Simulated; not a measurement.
# Density of states of GaSe

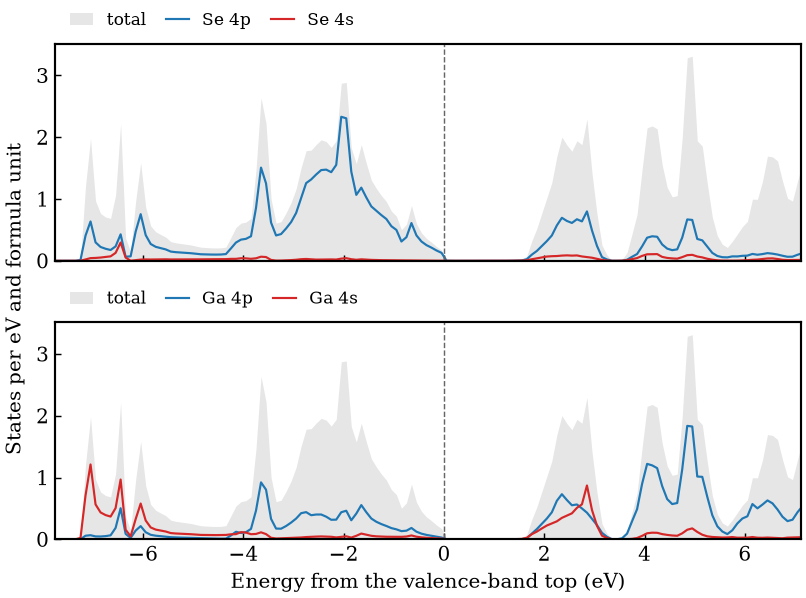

GaSe (space group R3m, No. 160), with a = 3.774 Å and c = 26.114 Å. Computed with LDA (a plane-wave cutoff of 420 eV and 8 × 8 × 8 k-points); the density of states was taken on 12 × 12 × 12 k-points. Zero is the top of the valence band.

The uppermost 1 eV of the filled states is mostly Se 4p (68 %) with Ga 4p (21 %). The gap is 1.1 eV wide. The upper valence band spans 7.1 eV and holds 7 electrons per formula unit. The tallest filled peak in the plot stands near −1.9 eV and is mostly Se 4p (76 %) with Ga 4p (19 %).

LDA as a rule gives too small a gap.

Cost of the run (SCF and DOS, LDA, GaSe, 4 atoms, k-mesh 8×8×8, cutoff 420 eV, dense mesh 12×12×12): 18 s of wall time on 4 threads of Arm Neoverse V2, shared host.
